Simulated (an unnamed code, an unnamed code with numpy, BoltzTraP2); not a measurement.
# What limits the mobility in MgS, part 2 of 2

Wanted: Fröhlich constants, polaron energies and a first estimate of mobilities in MgS. The cell was relaxed beforehand at this level; its volume lies 0.8 % under that of the starting entry.

unnamed code; DFT PBEsol, scalar-relativistic, plane waves, PAW.

So far, mean eps_0 (ions relaxed, fixed cell): step 5 (zone-centre phonons and dielectric response) 6.69.

## Step 6: Polaron and mobility models (continued)

Isotropic Froehlich model, one effective LO mode; binding, v, w, mass and radius near 0 K, while the mobility takes v and w at 300 K. Polarons, by row:

```
 carrier  Froehlich alpha  alpha hw (meV)  Feynman binding energy (meV)     v     w  model mass v²/w² (band masses)  radius (Å)  Hellwarth mobility at 300 K (cm²/Vs)
electron            0.739            38.7                          39.2  3.03  2.85                            1.13        50.7                                   193
    hole             2.52             132                           138  3.29  2.59                            1.62        7.74                                   6.4
```

300 K, model. Table of mobility by carriers; values in cm²/Vs:

```
carriers (cm^-3)  electron, mobility  hole, mobility
          1.0e15                 367            14.9
          1.0e16                 347            14.8
          1.0e17                 275            14.2
          1.0e18                 173            11.9
          1.0e19                 120            8.12
          1.0e20                  98             6.9
```

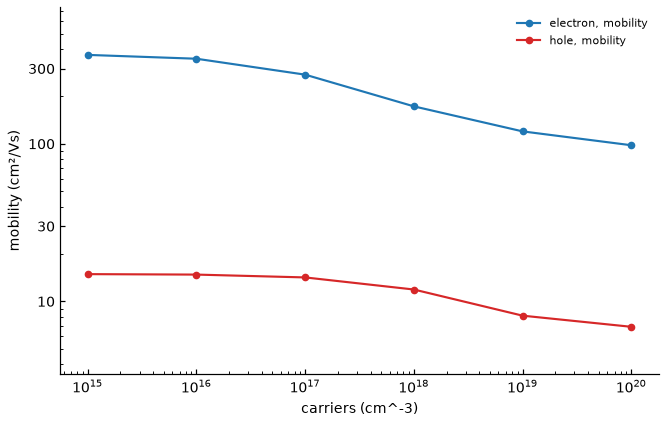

Mobility, plotted against carriers.

Models at n = N_ionised = 1e16 cm^-3; no intervalley or optical deformation scattering. Table of electron mobility by temperature; values in cm²/Vs:

```
temperature (K)  Hellwarth polaron  acoustic  polar optical  impurity  total
            100               4980     2.6e5          30600      6610   4530
            150                925     1.4e5           3810     10300   2200
            200                417     92300           1240     14200    990
            300                193     50300            374     22900    347
            400                132     32700            202     32500    195
            500                105     23400            141     42700    138
            700               79.2     14100             96     65100   94.7
```

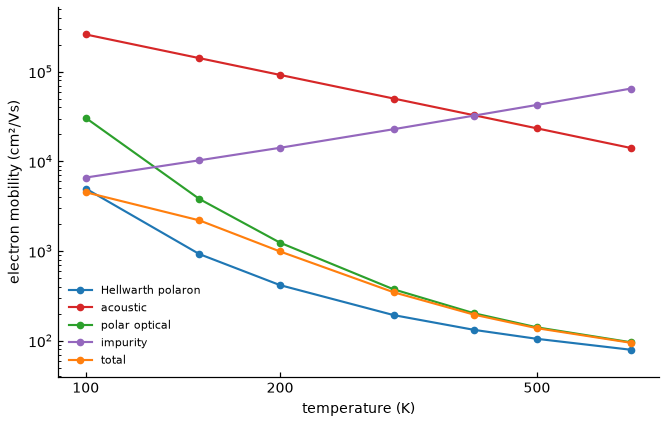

Electron mobility, plotted against temperature.

Models at n = N_ionised = 1e16 cm^-3; no intervalley or optical deformation scattering. The hole mobility by temperature; values in cm²/Vs:

```
temperature (K)  Hellwarth polaron  acoustic  polar optical  impurity  total
            100                165       415           1550      2490    234
            150               30.4       226            192      4100   90.6
            200               13.6       147           62.7      5870   40.7
            300                6.4      79.9           18.8      9820   14.8
            400               4.49      51.9           10.2     14200   8.37
            500               3.65      37.1           7.11     19000    5.9
            700               2.88      22.4           4.83     29500    3.9
```

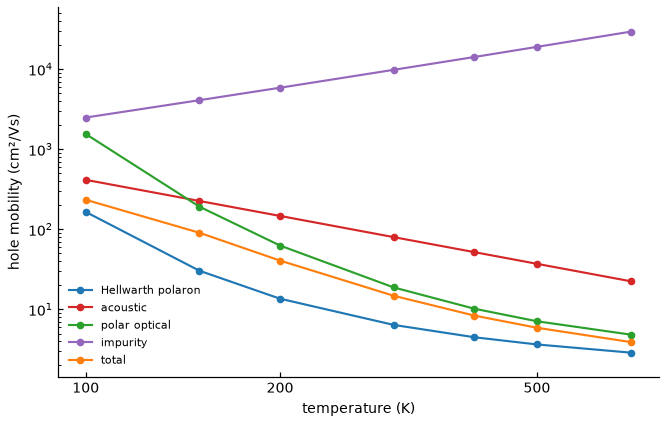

Hole mobility against temperature.

Formulas: α = (e²/4πε₀ħ)(1/ε∞ − 1/ε₀)√(m/2ħω) with the density-of-states mass of one valley; Feynman's variational v and w at temperature (Ōsaka), with Hellwarth's mobility on the conductivity mass; acoustic rate ∝ D² kT g(E)/C; Brooks–Herring impurities; elastic rates added at each energy, and the polar term solved with its in-scattering on Rode's ladder of energies E ± ħω; hydrogenic level 13.6 eV · m/ε₀² on the conductivity mass. The relaxation-time rows were computed again from the same inputs, since a first pass had left out the in-scattering and read low.

The models took:

| Quantity | Value |
| --- | --- |
| masses from | DFT PBEsol, scalar-relativistic, plane waves, PAW  |
| coupling from | DFT PBEsol, scalar-relativistic, plane waves, PAW  |
| high-frequency dielectric tensor | 4.144  |
| static dielectric tensor | 6.688  |
| LO energy | 52.35 meV, effective (Hellwarth-Biaggio B) |
| longitudinal modulus | 85.3 GPa |
| potential reference | deepest semicore band  |
| electron DOS mass | 0.249 m_e, one valley and band |
| electron conductivity mass | 0.249 m_e |
| electron valleys or bands | 1  |
| electron deformation potential | 1.83 eV (0.5 at least) |
| hole DOS mass | 2.91 m_e, one valley and band |
| hole conductivity mass | 1.45 m_e |
| hole valleys or bands | 3  |
| hole deformation potential | 3.01 eV (0.5 at least) |

## Step 7: Summary of results

| Item | Value |
| --- | --- |
| electron polaron | α = 0.739, binding 39.2 meV, Hellwarth mobility (polar modes) 193 cm²/Vs at 300 K |
| hole polaron | α = 2.52, binding 138 meV, Hellwarth mobility (polar modes) 6.4 cm²/Vs at 300 K |
| electron mobility, model, 300 K, 1e17 cm⁻³ | 275 cm²/Vs |
| hole mobility, model, 300 K, 1e17 cm⁻³ | 14.2 cm²/Vs |
| electron hydrogenic level | 75.9 meV, effective-mass donor or acceptor, conductivity mass and static constant |
| electron bohr radius | 14.2 Å |
| Fröhlich estimate of the gap shift | -170.7 meV, zero-point, weak-coupling estimate |

**Reading.** The relaxation-time mobilities include in-scattering, computed again from the inputs after a first pass without it. The electron couples weakly to the polar modes (α under 1), and a band picture holds. The hole couples with intermediate strength, and forms a large polaron of raised mass. The continuum model cannot tell whether a carrier traps itself on a few atoms, as holes do in many halides and oxides. Two models stand side by side: the polaron model dresses the carrier and counts polar modes alone, while the relaxation-time model keeps the bare mass and adds acoustic and impurity scattering, so their mobilities need not agree. Hellwarth's formula also reads low where kT is well under the phonon energy, by about 3kT/2ħω. For electrons at 300 K and 1e16 cm⁻³ the polar optical scattering limits the model's mobility. For holes at 300 K and 1e16 cm⁻³ the polar optical scattering limits the model's mobility. These are closed-form models on parabolic, isotropic bands, good for trends. They leave out intervalley, optical deformation and piezoelectric scattering, so where polar coupling is weak the mobilities can be several times too high, for holes up to ten times. Semilocal functionals usually give gaps that are too small, and light masses that are too light along with them. Without spin–orbit coupling the valence top is threefold; the coupling would split off one band and change the heavy-hole masses.

Wall times in the study that this comes from, which may hold more runs than are used here (unnamed code, PBEsol, MgS, 2 atoms, k-mesh 8×8×8, cutoff 420 eV), all on 2 threads of Arm Neoverse V1, shared host:

| run | wall time |
| --- | --- |
| cell relaxation | 2.1 s |
| SCF and states at listed k-points, from a saved state | 4.5 s |
| DFPT phonons | 22 s |

[Launcher and loader lines and one remark on files are left out of these logs.]

[Logs are printed without paths, hosts, clocks, repeated set-up lines and the standing remarks that a program may print on its own settings, such as how far it seeks lower states.]

[Hosts, paths, dates, database ids (printed as entryN), source tags and the programs' standing remarks are cut or masked in the printed files.]
